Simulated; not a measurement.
## Run report: P$_{2}$S, single-point calculation

System: P$_{2}$S, multiplicity 5.
Method: UKS PBE0-D4/def2-TZVP.

The geometry comes from this level: PBE0-D4/def2-TZVP.

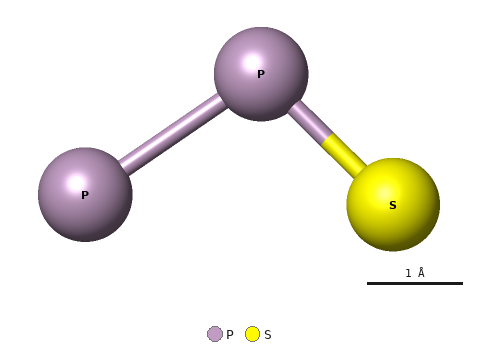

Figure 1. The structure (ball-and-stick view, seen on its broad side).

### Key numbers

```tsv
quantity	value
outcome	converged
total energy	−29400.3670 eV
mean-field energy	−29400.2636 eV
dispersion energy	−0.1034 eV
⟨S²⟩	6.018
SCF solution under orbital rotations	stable
HOMO (either spin)	−5.53 eV
LUMO (either spin)	−4.48 eV
hardware	4 threads of Arm Neoverse V1, 23 GiB of memory available, shared host
wall time	1.6 s (CPU time 5.7 s)
peak memory	0.25 GiB
```

### The input
```yaml
crystal:
  periodic: [false, false, false]
  atoms:
    - {symbol: P, position_ang: [0.402546, 0.229435, -0.766254]}
    - {symbol: P, position_ang: [-1.721403, 0.293053, -0.037667]}
    - {symbol: S, position_ang: [1.318867, -0.522488, 0.803921]}
basis:
  gaussian: {orbitals: def2-TZVP, initial_orbitals: start.molden}
magnetization: {spin_polarized: true, initial_magnetization: 4}
hamiltonian: {xc: pbe0, dispersion: d4}
output: {orbitals: {seedname: orbitals}}
```

Launch command:
```bash
dft run in.yaml --threads 4 --pin off --events-out ev --progress --plain --max-ram 3916MiB
```

### Log
```
Functional definition: PBE0
  name "PBE0"
  cite "Adamo & Barone, J. Chem. Phys. 110, 6158 (1999) doi:10.1063/1.478522"
  cite "Perdew, Burke & Ernzerhof, Phys. Rev. Lett. 77, 3865 (1996) doi:10.1103/PhysRevLett.77.3865"
  parent pbe
  parameter a = 0.25
  parameter kappa = 0.804
  parameter beta = 0.06672455060314922
  exchange = (1 - a)*pbe_x(kappa = kappa, mu = beta*pi^2/3) + a*exact_x
  correlation = pbe_c(beta = beta)
835 factors; their error is unknown
mean field evaluation 1: about -29400.2217 eV, gradient 5.3e-2 eV
mean field evaluation 2: about -29400.2636 eV, gradient 3.2e-4 eV
mean field evaluation 4: about -29400.2636 eV, gradient 2.6e-5 eV
mean field evaluation 8: about -29400.1965 eV, gradient 1.8e0 eV
mean field evaluation 16: about -29400.2636 eV, gradient 1.7e-3 eV
mean field -29400.26357544 eV, -1080.4397581831 hartree, gradient 2.6e-5 eV, S^2 6.017943; 1 other end points of the search recorded, 0 dependent functions left out
reference -29400.26359933 eV, -1080.4397590608 hartree; 25, 21 occupied and 86, 90 virtual orbitals, 835 factors
Total energy: -29400.36699611 eV, -1080.4435588226 hartree
```

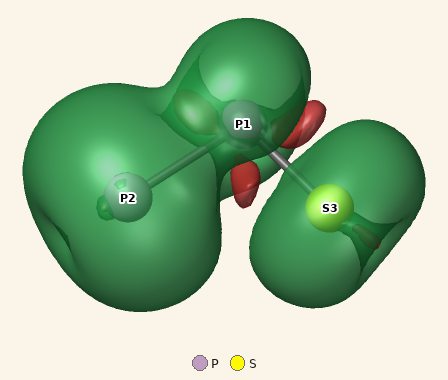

Figure 2. Isosurfaces of the spin density (α minus β) at +0.015 (green) and −0.015 e/Å³ (red), seen at a tilt. The unpaired spin (4 electrons) lies mostly on P2 (about 2.1), P1 (about 1.0) and S3 (about 1.0), in electrons by Hirshfeld's partition.

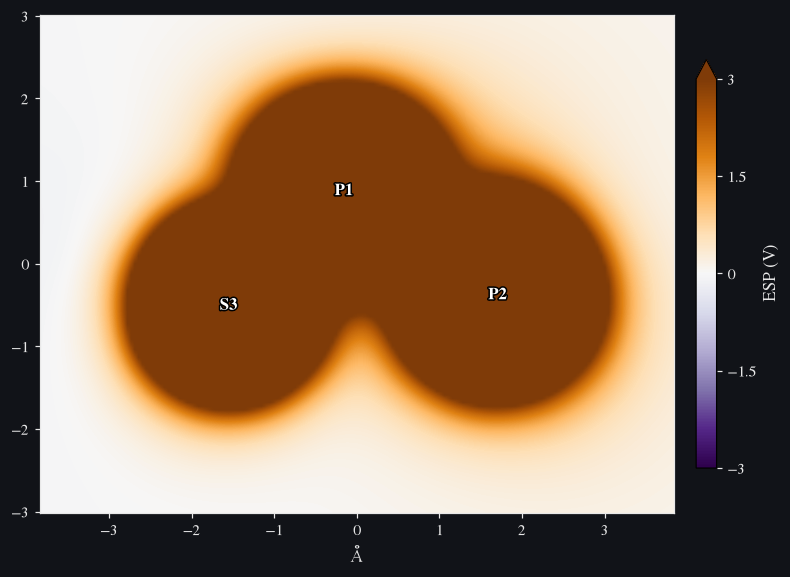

Figure 3. Molecular electrostatic potential on the molecular plane. The section cuts through P and S sites. The potential has no marked negative region in this plane.

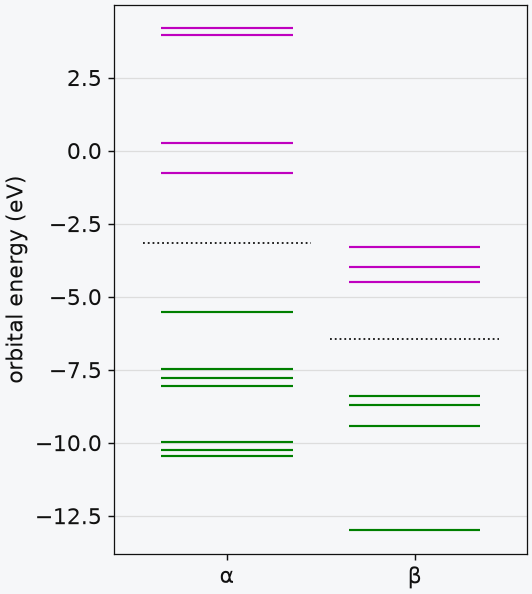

Figure 4. Orbital energies near the frontier for α and β spins; the dotted line parts filled from empty levels, and levels within 0.02 eV of each other stand side by side. α: highest filled −5.53 eV, lowest empty −0.75 eV, 4.78 eV apart; β: highest filled −8.41 eV, lowest empty −4.48 eV, 3.93 eV apart.
